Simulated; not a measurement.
# H2BrO (doublet): a spread of methods, bases and active spaces at distance Br1–H2 along a hydrogen transfer = 1.616 Å

What do other methods, bases and active spaces give for H2BrO (doublet) at this geometry, and how long do they take?

Computed with an electronic-structure code, Gaussian basis. Level: the settings change from run to run.

### 1 The system

The geometry derives from fragments relaxed apart (PBE0/def2-TZVP) and kept rigid, so it is no stationary point. A hydrogen atom is moved between rigid fragments. No spin-orbit coupling is included. The filled d shell of Br may be among the frozen orbitals whatever the setting's name suggests; the logs give the count.

4 atoms, charge 0, spin multiplicity 2.

Atoms are counted from 1 here; the program's logs count them from 0.

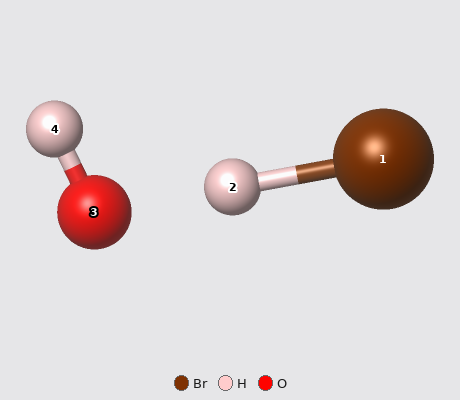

The structure; bromine brown, hydrogen pink, oxygen red; atoms are numbered from 1 in the order of the file.

### 2 MP2 on ROHF/cc-pVDZ

File in.yaml:

```yaml
crystal:
  periodic: [false, false, false]
  atoms:
    - {symbol: Br, position_ang: [-2.014965, 0.234988, 0.000000]}
    - {symbol: H, position_ang: [-0.398965, 0.234988, 0.000000]}
    - {symbol: O, position_ang: [1.081035, 0.234988, 0.000000]}
    - {symbol: H, position_ang: [1.332894, -0.704963, 0.000000]}
basis:
  gaussian: {orbitals: cc-pVDZ}
magnetization: {spin_polarized: false, initial_magnetization: 1}
correlation: {method: mp2, electrons: outside_noble_gas}
accuracy: high
```

The run is started by

```bash
dft run in.yaml --threads 1 --pin off --events-out ev --progress --plain --max-ram 2393MiB
```

The program printed:

```text
Functional definition: HF
  name "HF"
  cite "Fock, Z. Phys. 61, 126 (1930) doi:10.1007/BF01340294"
  parent pbe
  exchange = exact_x
  correlation = 0
953 factors; integrals over basis functions are off by at most 4.6e-9 eV
mean field evaluation 1: about -72058.7279 eV, gradient 4.2e1 eV
mean field evaluation 2: about -72058.7438 eV, gradient 4.2e1 eV
mean field evaluation 4: about -72061.6700 eV, gradient 1.9e1 eV
mean field evaluation 8: about -72062.6046 eV, gradient 6.8e-1 eV
mean field evaluation 16: about -72062.6241 eV, gradient 2.5e-6 eV
mean field evaluation 32: about -72065.0875 eV, gradient 7.2e-2 eV
mean field evaluation 64: about -72064.8173 eV, gradient 6.5e-8 eV
mean field evaluation 96: about -72064.8173 eV, gradient 5.1e-2 eV
mean field evaluation 128: about -72061.6482 eV, gradient 1.9e1 eV
mean field -72065.08755449 eV, -2648.3431201566 hartree, gradient 2.0e-8 eV, S^2 0.750000; 10 other end points of the search recorded, 0 dependent functions left out
mean field evaluation 160: about -72062.5529 eV, gradient 1.8e0 eV
mean field evaluation 192: about -72065.0001 eV, gradient 5.1e-1 eV
mean field evaluation 224: about -72062.7480 eV, gradient 7.8e0 eV
15 core orbitals not correlated: weight in the atoms' cores, before any rotation towards them, 1.000 or more for the frozen orbitals, at most 0.000 for the correlated occupied ones
reference -72065.08755449 eV, -2648.3431201566 hartree; 8, 7 occupied and 28, 29 virtual orbitals, 953 factors
second order -7.75097380 eV of doubles, -0.07796886 eV of singles
Total energy: -72072.91649715 eV, -2648.6308284927 hartree
```

Wall time 6.5 s (1 thread of Arm Neoverse V1, shared host).

### 3 CASSCF(5,3)/STO-3G

Changes to in.yaml since step 2:

```diff
@@ -8,5 +8,6 @@
 basis:
-  gaussian: {orbitals: cc-pVDZ}
+  gaussian: {orbitals: STO-3G}
 magnetization: {spin_polarized: false, initial_magnetization: 1}
-correlation: {method: mp2, electrons: outside_noble_gas}
+correlation: {active_space: {window: {electrons: 5, orbitals: 3}}}
 accuracy: high
+output: {forces: true}
```

Same command.

The program printed, shortened:

```text
Functional definition: HF
  name "HF"
  cite "Fock, Z. Phys. 61, 126 (1930) doi:10.1007/BF01340294"
  parent pbe
[...]
313 factors; integrals over basis functions are off by at most 3.3e-8 eV
[...]
mean field -71282.37622569 eV, -2619.5790093642 hartree, gradient 2.4e-8 eV, S^2 0.750000; 6 other end points of the search recorded, 0 dependent functions left out
reference -71282.37622569 eV, -2619.5790093642 hartree; 23, 22 occupied and 2, 3 virtual orbitals, 313 factors
state -71282.37622569 eV, -2619.5790093642 hartree
[...]
Total energy: -71282.37622569 eV, -2619.5790093642 hartree
Atom 0 at    -2.014965     0.234988     0.000000 Å, force     3.528378    -0.044046     0.000000 eV/Å
Atom 1 at    -0.398965     0.234988     0.000000 Å, force    -3.946170     0.152959    -0.000000 eV/Å
Atom 2 at     1.081035     0.234988     0.000000 Å, force    -0.321188     2.291599     0.000000 eV/Å
Atom 3 at     1.332894    -0.704963     0.000000 Å, force     0.738979    -2.400513    -0.000000 eV/Å
Dipole moment:     0.884795    -0.314646    -0.000000 e Å
```

It took 0.66 s on 1 thread of Arm Neoverse V1, shared host.

From the report: 3 determinants; active occupations 2.00, 2.00, 1.00. With so small a space the active step adds no correlation: the energy is the mean field's.

### 4 MP2 on ROHF/cc-pVDZ

Changes to in.yaml since step 3:

```diff
@@ -8,6 +8,4 @@
 basis:
-  gaussian: {orbitals: STO-3G}
+  gaussian: {orbitals: cc-pVDZ}
 magnetization: {spin_polarized: false, initial_magnetization: 1}
-correlation: {active_space: {window: {electrons: 5, orbitals: 3}}}
-accuracy: high
-output: {forces: true}
+correlation: {method: mp2, electrons: outside_noble_gas}
```

The command is unchanged.

The program printed, shortened:

```text
Functional definition: HF
  name "HF"
  cite "Fock, Z. Phys. 61, 126 (1930) doi:10.1007/BF01340294"
  parent pbe
[...]
531 factors; integrals over basis functions are off by at most 1.6e-3 eV
[...]
mean field -72065.08751039 eV, -2648.3431185362 hartree, gradient 1.9e-6 eV, S^2 0.750000; 10 other end points of the search recorded, 0 dependent functions left out
[...]
15 core orbitals not correlated: weight in the atoms' cores, before any rotation towards them, 1.000 or more for the frozen orbitals, at most 0.000 for the correlated occupied ones
reference -72065.08751039 eV, -2648.3431185362 hartree; 8, 7 occupied and 28, 29 virtual orbitals, 531 factors
second order -7.75094508 eV of doubles, -0.07796901 eV of singles
Total energy: -72072.91642449 eV, -2648.6308258227 hartree
```

Wall time 4.8 s (1 thread of Arm Neoverse V1, shared host).

### 5 CCSD on ROHF/STO-3G

Changes to in.yaml since step 4:

```diff
@@ -8,4 +8,6 @@
 basis:
-  gaussian: {orbitals: cc-pVDZ}
+  gaussian: {orbitals: STO-3G}
 magnetization: {spin_polarized: false, initial_magnetization: 1}
-correlation: {method: mp2, electrons: outside_noble_gas}
+correlation: {method: ccsd, electrons: outside_noble_gas, diis_vectors: 1}
+accuracy: high
+scf: {omitted_lower_state_checks: [cluster_reference]}
```

Launched as before.

The program printed, shortened:

```text
Functional definition: HF
  name "HF"
  cite "Fock, Z. Phys. 61, 126 (1930) doi:10.1007/BF01340294"
  parent pbe
[...]
313 factors; integrals over basis functions are off by at most 3.3e-8 eV
[...]
mean field -71282.37622569 eV, -2619.5790093642 hartree, gradient 2.4e-8 eV, S^2 0.750000; 6 other end points of the search recorded, 0 dependent functions left out
15 core orbitals not correlated: weight in the atoms' cores, before any rotation towards them, 1.000 or more for the frozen orbitals, at most 0.000 for the correlated occupied ones
reference -71282.37622569 eV, -2619.5790093642 hartree; 8, 7 occupied and 2, 3 virtual orbitals, 313 factors
second order -0.95508034 eV of doubles, -0.02058145 eV of singles
cycle   1  -1.23601208 eV  change   -2.6e-1 eV  update   4.4e-2
[...]
cycle  50  -1.39700308 eV  change  -6.8e-10 eV  update   1.1e-9
Total energy: -71283.77322878 eV, -2619.6303482806 hartree
Checks for a lower state left out: cluster_reference
```

Wall time 0.51 s (1 thread of Arm Neoverse V1, shared host).

From the report: correlation -1.3970 eV; T1 0.009; largest double amplitude 0.10.

### 6 CCSD on UHF/cc-pVDZ

Changes to in.yaml since step 5:

```diff
@@ -8,6 +8,7 @@
 basis:
-  gaussian: {orbitals: STO-3G}
-magnetization: {spin_polarized: false, initial_magnetization: 1}
-correlation: {method: ccsd, electrons: outside_noble_gas, diis_vectors: 1}
+  gaussian: {orbitals: cc-pVDZ}
+magnetization: {spin_polarized: true, initial_magnetization: 1}
+correlation: {method: ccsd, electrons: outside_noble_gas}
 accuracy: high
 scf: {omitted_lower_state_checks: [cluster_reference]}
+output: {forces: true}
```

The command is unchanged.

The program printed, shortened:

```text
Functional definition: HF
  name "HF"
  cite "Fock, Z. Phys. 61, 126 (1930) doi:10.1007/BF01340294"
  parent pbe
[...]
953 factors; integrals over basis functions are off by at most 4.6e-9 eV
[...]
mean field -72065.20217385 eV, -2648.3473323405 hartree, gradient 3.1e-8 eV, S^2 0.756694; 10 other end points of the search recorded, 0 dependent functions left out
15 core orbitals not correlated: weight in the atoms' cores, before any rotation towards them, 1.000 or more for the frozen orbitals, at most 0.000 for the correlated occupied ones
reference -72065.20217385 eV, -2648.3473323405 hartree; 8, 7 occupied and 28, 29 virtual orbitals, 953 factors
second order -7.71466240 eV of doubles, -0.00000000 eV of singles
cycle   1  -8.25792621 eV  change   -5.4e-1 eV  update   5.1e-2
[...]
cycle  27  -8.46690482 eV  change    1.1e-9 eV  update  8.2e-10
[...]
Total energy: -72073.66907866 eV, -2648.6584853534 hartree
Atom 0 at    -2.014965     0.234988     0.000000 Å, force     1.952227    -0.051329    -0.000000 eV/Å
Atom 1 at    -0.398965     0.234988     0.000000 Å, force    -2.709447     0.120648     0.000000 eV/Å
Atom 2 at     1.081035     0.234988     0.000000 Å, force     0.598183     0.446224    -0.000000 eV/Å
Atom 3 at     1.332894    -0.704963     0.000000 Å, force     0.159037    -0.515543    -0.000000 eV/Å
Dipole moment:     0.855620    -0.356605     0.000000 e Å
Checks for a lower state left out: cluster_reference
```

It took 13 s on 1 thread of Arm Neoverse V1, shared host.

From the report: ⟨S²⟩ of the determinant 0.757 (pure doublet: 0.75); correlation -8.4669 eV; T1 0.011; largest double amplitude 0.06.

### 7 CCSD(T) on ROHF/6-31G*

File in.yaml:

```yaml
crystal:
  periodic: [false, false, false]
  atoms:
    - {symbol: Br, position_ang: [-2.014965, 0.234988, 0.000000]}
    - {symbol: H, position_ang: [-0.398965, 0.234988, 0.000000]}
    - {symbol: O, position_ang: [1.081035, 0.234988, 0.000000]}
    - {symbol: H, position_ang: [1.332894, -0.704963, 0.000000]}
basis:
  gaussian: {orbitals: "6-31G*", fitting: {mean_field: def2-universal-jkfit}}
magnetization: {spin_polarized: false, initial_magnetization: 1}
correlation: {method: ccsd_t, electrons: valence}
```

Launched as before.

The program printed, shortened:

```text
Functional definition: HF
  name "HF"
  cite "Fock, Z. Phys. 61, 126 (1930) doi:10.1007/BF01340294"
  parent pbe
[...]
379 factors; integrals over basis functions are off by at most 3.5e-2 eV
[...]
mean field -72056.97145179 eV, -2648.0448588839 hartree, gradient 1.3e-6 eV, S^2 0.750000; 11 other end points of the search recorded, 0 dependent functions left out
[...]
determinant -72056.97145179 eV, -2648.0448588839 hartree, with singles and doubles -72068.74330528 eV, -2648.4774665204 hartree
determinant -72056.70399330 eV, -2648.0350299657 hartree, with singles and doubles -72068.72068601 eV, -2648.4766352775 hartree
determinant -72054.53753367 eV, -2647.9554140425 hartree, with singles and doubles -72067.09153022 eV, -2648.4167649066 hartree
determinant -72054.51163859 eV, -2647.9544624159 hartree, with singles and doubles -72067.06281187 eV, -2648.4157095267 hartree
determinant -72056.97145179 eV, -2648.0448588839 hartree, with singles and doubles -72068.74554795 eV, -2648.4775489370 hartree
determinant -72056.70399330 eV, -2648.0350299657 hartree, with singles and doubles -72068.72295081 eV, -2648.4767185072 hartree
10 core orbitals not correlated: weight in the atoms' cores, before any rotation towards them, 1.000 or more for the frozen orbitals, at most 0.000 for the correlated occupied ones
reference -72056.97145179 eV, -2648.0448588839 hartree; 13, 12 occupied and 31, 32 virtual orbitals, 379 factors
second order -11.26696370 eV of doubles, -0.07595765 eV of singles
cycle   1  -11.77409915 eV  change   -3.0e-6 eV  update   2.2e-6
perturbative correction -0.15935137 eV, -0.0058560547 hartree
Total energy: -72068.90490231 eV, -2648.4834051017 hartree
```

It took 17 s on 1 thread of Arm Neoverse V1, shared host.

From the report: correlation -11.9335 eV; T1 0.011; largest double amplitude 0.05.

### 8 CASSCF(1,4)/6-31G*

Changes to in.yaml since step 7:

```diff
@@ -8,4 +8,5 @@
 basis:
-  gaussian: {orbitals: "6-31G*", fitting: {mean_field: def2-universal-jkfit}}
+  gaussian: {orbitals: "6-31G*"}
 magnetization: {spin_polarized: false, initial_magnetization: 1}
-correlation: {method: ccsd_t, electrons: valence}
+correlation: {active_space: {window: {electrons: 1, orbitals: 4}}}
+output: {forces: true}
```

Same command.

The program printed, shortened:

```text
Functional definition: HF
  name "HF"
  cite "Fock, Z. Phys. 61, 126 (1930) doi:10.1007/BF01340294"
  parent pbe
[...]
520 factors; integrals over basis functions are off by at most 9.5e-4 eV
[...]
mean field -72056.97539012 eV, -2648.0450036149 hartree, gradient 2.6e-6 eV, S^2 0.750000; 10 other end points of the search recorded, 0 dependent functions left out
reference -72056.97539012 eV, -2648.0450036149 hartree; 23, 22 occupied and 31, 32 virtual orbitals, 520 factors
state -72056.97539012 eV, -2648.0450036149 hartree
[...]
Total energy: -72056.97539012 eV, -2648.0450036149 hartree
Atom 0 at    -2.014965     0.234988     0.000000 Å, force     2.047268    -0.052625     0.000000 eV/Å
Atom 1 at    -0.398965     0.234988     0.000000 Å, force    -3.001111     0.191184     0.000000 eV/Å
Atom 2 at     1.081035     0.234988     0.000000 Å, force     0.974793    -0.693306    -0.000000 eV/Å
Atom 3 at     1.332894    -0.704963     0.000000 Å, force    -0.020949     0.554747     0.000000 eV/Å
Dipole moment:     0.877530    -0.396534     0.000000 e Å
```

It took 14 s on 1 thread of Arm Neoverse V1, shared host.

From the report: 4 determinants; active occupations 1.00, 0.00, 0.00, 0.00. With so small a space the active step adds no correlation: the energy is the mean field's.

### 9 CCSD(T) on UHF/6-31G

File in.yaml:

```yaml
crystal:
  periodic: [false, false, false]
  atoms:
    - {symbol: Br, position_ang: [-2.014965, 0.234988, 0.000000]}
    - {symbol: H, position_ang: [-0.398965, 0.234988, 0.000000]}
    - {symbol: O, position_ang: [1.081035, 0.234988, 0.000000]}
    - {symbol: H, position_ang: [1.332894, -0.704963, 0.000000]}
basis:
  gaussian: {orbitals: 6-31G}
magnetization: {spin_polarized: true, initial_magnetization: 1}
hamiltonian: {pseudopotentials: {relativity: scalar}}
correlation: {method: ccsd_t, electrons: all, diis_vectors: 4}
accuracy: high
scf: {lower_state_search: full}
```

Launched as before.

The program printed, shortened:

```text
Functional definition: HF
  name "HF"
  cite "Fock, Z. Phys. 61, 126 (1930) doi:10.1007/BF01340294"
  parent pbe
[...]
651 factors; integrals over basis functions are off by at most 5.6e-9 eV
[...]
mean field -72739.09817390 eV, -2673.1125535593 hartree, gradient 1.9e-8 eV, S^2 0.756080; 14 other end points of the search recorded, 0 dependent functions left out
determinant -72739.09817390 eV, -2673.1125535593 hartree, with singles and doubles -72748.00920573 eV, -2673.4400279388 hartree
determinant -72738.97535556 eV, -2673.1080400685 hartree, with singles and doubles -72748.09754624 eV, -2673.4432743928 hartree
determinant -72736.81196986 eV, -2673.0285371106 hartree, with singles and doubles -72746.47587528 eV, -2673.3836790841 hartree
determinant -72736.52615266 eV, -2673.0180335222 hartree, with singles and doubles -72746.88314305 eV, -2673.3986458987 hartree
determinant -72739.09817390 eV, -2673.1125535593 hartree, with singles and doubles -72748.01172620 eV, -2673.4401205643 hartree
determinant -72738.97535556 eV, -2673.1080400685 hartree, with singles and doubles -72748.09810804 eV, -2673.4432950384 hartree
reference -72738.97535556 eV, -2673.1080400685 hartree; 23, 22 occupied and 19, 20 virtual orbitals, 651 factors
second order -8.91197599 eV of doubles, -0.00000000 eV of singles
cycle   1  -9.12275244 eV  change    4.0e-8 eV  update   6.4e-6
[...]
cycle  14  -9.12275573 eV  change    5.5e-9 eV  update   5.5e-9
perturbative correction -0.09361854 eV, -0.0034404179 hartree
Total energy: -72748.19172983 eV, -2673.4467355758 hartree
Relativity: scalar
```

It took 38 s on 1 thread of Arm Neoverse V1, shared host.

From the report: ⟨S²⟩ of the determinant 0.795 (pure doublet: 0.75); correlation -9.2164 eV; T1 0.012; largest double amplitude 0.07.

### 10 The runs in one table

Where basis and cores are those of an earlier UCCSDT(Q)/cc-pVDZ run (-72073.8378 eV), and the state is the same kind, the miss against it is given.

| level | correlated | functions | energy (eV) | from UCCSDT(Q) (meV) | time |
| --- | --- | --- | --- | --- | --- |
| MP2 on ROHF/cc-pVDZ | outside noble gas | 51 | -72072.9165 | 921.3 | 6.5 s |
| CASSCF(5,3)/STO-3G |  | 25 | -71282.3762 |  | 0.66 s |
| MP2 on ROHF/cc-pVDZ | outside noble gas | 51 | -72072.9164 | 921.3 | 4.8 s |
| CCSD on ROHF/STO-3G | outside noble gas | 25 | -71283.7732 |  | 0.51 s |
| CCSD on UHF/cc-pVDZ | outside noble gas | 51 | -72073.6691 | 168.7 | 13 s |
| CCSD(T) on ROHF/6-31G* | valence | 54 | -72068.9049 |  | 17 s |
| CASSCF(1,4)/6-31G* |  | 54 | -72056.9754 |  | 14 s |
| CCSD(T) on UHF/6-31G (relativity set) | all | 42 | -72748.1917 |  | 38 s |

### 11 Summary of results

| quantity | value |
| --- | --- |
| runs | 8 |
| quickest | CCSD on ROHF/STO-3G, 0.51 s |
| slowest | CCSD(T) on UHF/6-31G (relativity set), 38 s |

**Reading.** Total energies in different bases, with other cores or another treatment of relativity can't be set against each other. CCSD(T) on UHF/6-31G (relativity set) took 74 times as long as CCSD on ROHF/STO-3G; the jobs differ in more than the method. Among the correlated runs with a miss given, it spans +169 to +921 meV.
